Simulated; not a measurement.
# HfS2: optical spectrum from first principles, part 2 of 2

Aim: the dielectric function of HfS2, and the optical constants that follow from it.

DFT, LDA, plane-wave PAW, default files, scalar-relativistic, independent-particle optical response without local fields.

So far. Step 2 (Ground state and bands): There is a gap, 1.02 eV on the path, so no carriers' term is needed. The cell is left with a pressure of -3.9 GPa and forces up to 0.21 eV/Å, as it stands unrelaxed at this level.

### 3. Spectrum (continued)

The reflectivity at normal incidence by photon energy; read off at these points:

| photon energy (eV) | E ∥ x or y (%) | E ∥ z (%) |
| --- | --- | --- |
| 0.00 | 29.5 | 21.8 |
| 0.50 | 30.0 | 22.1 |
| 1.00 | 31.6 | 23.2 |
| 1.50 | 35.4 | 26.0 |
| 1.90 | 44.0 | 32.7 |
| 2.00 | 45.3 | 31.9 |
| 2.50 | 57.7 | 24.7 |
| 2.65 | 59.5 | 25.4 |
| 3.00 | 48.5 | 22.8 |
| 3.50 | 21.2 | 22.4 |
| 4.00 | 18.7 | 21.6 |
| 4.50 | 26.3 | 22.1 |
| 5.00 | 31.6 | 27.2 |
| 5.50 | 37.1 | 30.3 |
| 6.00 | 37.6 | 33.1 |
| 6.50 | 41.4 | 29.5 |
| 7.00 | 44.2 | 31.9 |
| 7.50 | 40.3 | 33.6 |
| 8.00 | 34.2 | 35.2 |
| 8.50 | 39.1 | 41.8 |
| 9.00 | 35.1 | 51.5 |
| 9.50 | 33.4 | 51.2 |
| 9.80 | 36.2 | 55.4 |
| 10.00 | 39.2 | 48.0 |
| 10.25 | 42.5 | 42.2 |
| 10.50 | 41.0 | 38.3 |
| 11.00 | 39.3 | 35.6 |
| 11.50 | 25.3 | 30.4 |
| 12.00 | 22.4 | 18.9 |
| 12.35 | 27.6 | 22.1 |
| 12.50 | 25.6 | 20.3 |
| 13.00 | 26.8 | 23.1 |
| 13.50 | 31.3 | 31.8 |
| 14.00 | 33.3 | 43.2 |

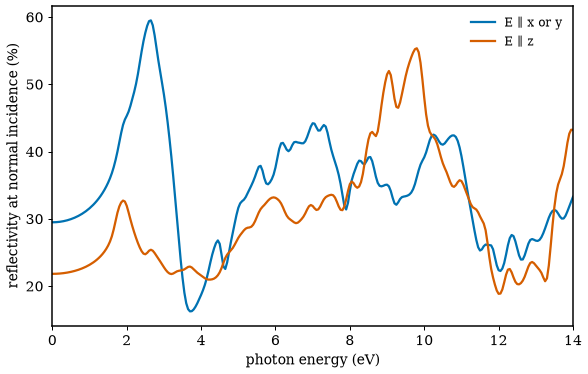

Reflectivity at normal incidence, plotted against photon energy.

Values under 1 per cm are given as 1. Table of absorption coefficient by photon energy:

| photon energy (eV) | E ∥ x or y (1/cm) | E ∥ z (1/cm) |
| --- | --- | --- |
| 0.00 | 1 | 1 |
| 1.00 | 1 | 1 |
| 2.00 | 1.7e5 | 1.9e5 |
| 3.00 | 7.5e5 | 2.4e5 |
| 4.00 | 2.8e5 | 2.9e5 |
| 5.00 | 6.1e5 | 4.2e5 |
| 6.00 | 1.2e6 | 9.7e5 |
| 7.00 | 1.6e6 | 1.1e6 |
| 8.00 | 1.4e6 | 1.5e6 |
| 9.00 | 1.4e6 | 2.2e6 |
| 10.00 | 1.7e6 | 1.6e6 |
| 11.00 | 1.4e6 | 1.5e6 |
| 12.00 | 1.2e6 | 1.2e6 |
| 13.00 | 1.5e6 | 1.5e6 |
| 14.00 | 1.7e6 | 2.0e6 |

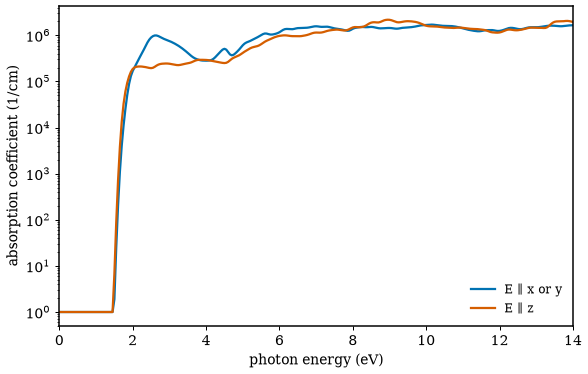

Absorption coefficient, plotted against photon energy.

The loss function −Im 1/ε at q → 0 has structure finer than the step of the table below, so its rows give means over 1 eV, whole bins alone (the curve runs from 0 to 14 eV). Peaks (eV: height): E ∥ x or y 3.5: 0.246, 11.4: 0.548, 12.6: 0.510; E ∥ z 11.8: 0.606.

The loss function −Im 1/ε at q → 0 by energy loss; means over each step:

| energy loss (eV) | E ∥ x or y | E ∥ z |
| --- | --- | --- |
| 1 | 0 | 0 |
| 2 | 0.0121 | 0.0376 |
| 3 | 0.120 | 0.0732 |
| 4 | 0.125 | 0.0726 |
| 5 | 0.0738 | 0.0590 |
| 6 | 0.0960 | 0.0945 |
| 7 | 0.133 | 0.117 |
| 8 | 0.197 | 0.127 |
| 9 | 0.246 | 0.130 |
| 10 | 0.248 | 0.232 |
| 11 | 0.411 | 0.399 |
| 12 | 0.494 | 0.525 |
| 13 | 0.464 | 0.414 |

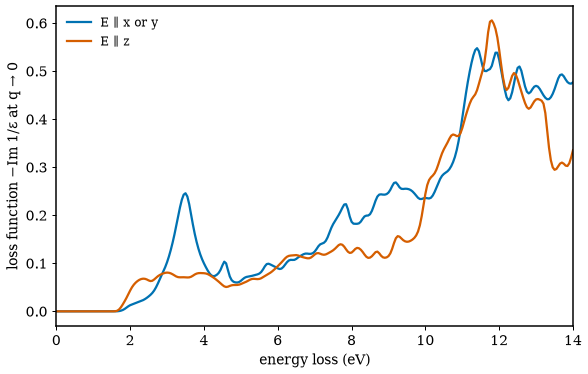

Loss function −Im 1/ε at q → 0, plotted against energy loss.

At chosen wavelengths:

| wavelength (nm) | n xy | k xy | R (%) xy | 1/α xy | n z | k z | R (%) z | 1/α z |
| --- | --- | --- | --- | --- | --- | --- | --- | --- |
| 1550 | 3.49 | 0.000 | 30.8 | over 1 mm | 2.81 | 0.000 | 22.6 | over 1 mm |
| 1064 | 3.65 | 0.000 | 32.5 | over 1 mm | 2.90 | 0.000 | 23.8 | over 1 mm |
| 800 | 4.00 | 0.000 | 36.0 | 407 µm | 3.13 | 0.001 | 26.6 | 116 µm |
| 633 | 4.95 | 0.692 | 44.9 | 73 nm | 3.43 | 0.834 | 32.5 | 60 nm |
| 532 | 5.21 | 2.307 | 52.5 | 18 nm | 2.77 | 0.871 | 26.0 | 49 nm |
| 450 | 2.34 | 3.267 | 57.1 | 11 nm | 2.68 | 0.855 | 24.9 | 42 nm |
| 308 | 2.30 | 0.692 | 19.1 | 35 nm | 2.49 | 0.713 | 21.5 | 34 nm |

Rows near the edge hang on the gap, which this functional as a rule makes too small, and phonon-assisted absorption is left out.

At 1064 nm the birefringence n(z) − n(x) is -0.746: the crystal is uniaxial negative at this level.

The f-sum over the summed bands holds 21.2 of the cell's 38 electrons outside the frozen cores, 22 of which lie in bands more than 12 eV below the Fermi level, whose transitions come at higher energies. Up to 14 eV the strength has a mean oscillator energy of 5.1 eV, well above the main peak, so higher transitions carry much of it.

### 4. Results

- gap on the path: 1.02 eV
- least direct gap on the path: 1.83 eV
- electronic dielectric constant ε∞, mean over x, y and z (by symmetry where fewer were run) (independent particles): 10.1
- absorption onset, first axis (α over 10⁴ cm⁻¹, or the direct gap if that lies higher): 1.83 eV
- main peak of Im epsilon, first axis: 2.47 eV
- photocurrent from vertical transitions in a film 500 nm thick on a perfect mirror (two passes), AM1.5G, no front reflection, all carriers collected: 18.9 mA/cm²

At this level (LDA, independent particles) HfS2 has a mean ε∞ = 10.1 and n = 3.49 at 1550 nm (E ∥ x); absorption sets in near 1.8 eV, and Im ε peaks at 2.5 eV (E ∥ x). The gap is indirect (1.02 eV), so absorption without phonons can begin only at the direct gap of 1.83 eV. Lines 0.1 eV wide carry a tail of absorption under the direct gap, past the threshold already at 1.74 eV. Absorption passes 10⁴ cm⁻¹ from the direct gap on, 1.83 eV, inside the visible range. Distinct maxima of Im ε, read by a parabola through the highest points, lie at 2.47 eV (31), 4.47 eV (5.8), 5.55 eV (11) and 6.10 eV (11) for E ∥ x or y. The f-sum over the summed bands holds 21.2 of the cell's 38 electrons outside the frozen cores, 22 of which lie in bands more than 12 eV below the Fermi level, whose transitions come at higher energies. Up to 14 eV the strength has a mean oscillator energy of 5.1 eV, well above the main peak, so higher transitions carry much of it. At 1064 nm the birefringence n(z) − n(x) is -0.746: the crystal is uniaxial negative at this level. Excitons and phonon-assisted transitions are missing, and so are local fields; LDA gaps are as a rule too small, which pulls the onset down and ε∞ up. In the base run ε includes the program's bounded estimate of what the bands above those summed add. Spin-orbit coupling is left out although heavy atoms are present.

Comparison with the measured values:

```
                 quantity  measured              LDA
band gap (least gap) (eV)      1.96  1.02 (-0.94 eV)
```

Measured values from arxiv:2210.12074 (2022).

How well it matches: The band gap is off by -0.94 eV. Local and semilocal functionals usually give gaps below the measured ones. Spin-orbit coupling, left out here, can change the gap with such heavy elements. Zero-point and thermal motion shift the measured gap. No cell relaxation is part of this session.

Measured cost of the runs behind these results (LDA, HfS2, 3 atoms, k-mesh 8×8×4, cutoff 420 eV), all on 4 threads of Intel Xeon at 2.50GHz (Skylake/Cascade Lake), shared host:

| run | dense mesh | wall time |
| --- | --- | --- |
| SCF and bands | – | 3.5 s |
| SCF and optical response | 9×9×4 | 77 s |

[Logs are printed without paths, hosts, clocks, repeated set-up lines and the standing remarks that a program may print on its own settings, such as how far it seeks lower states.]

[Hosts, paths, dates, database ids (printed as entryN), source tags and the programs' standing remarks are cut or masked in the printed files.]
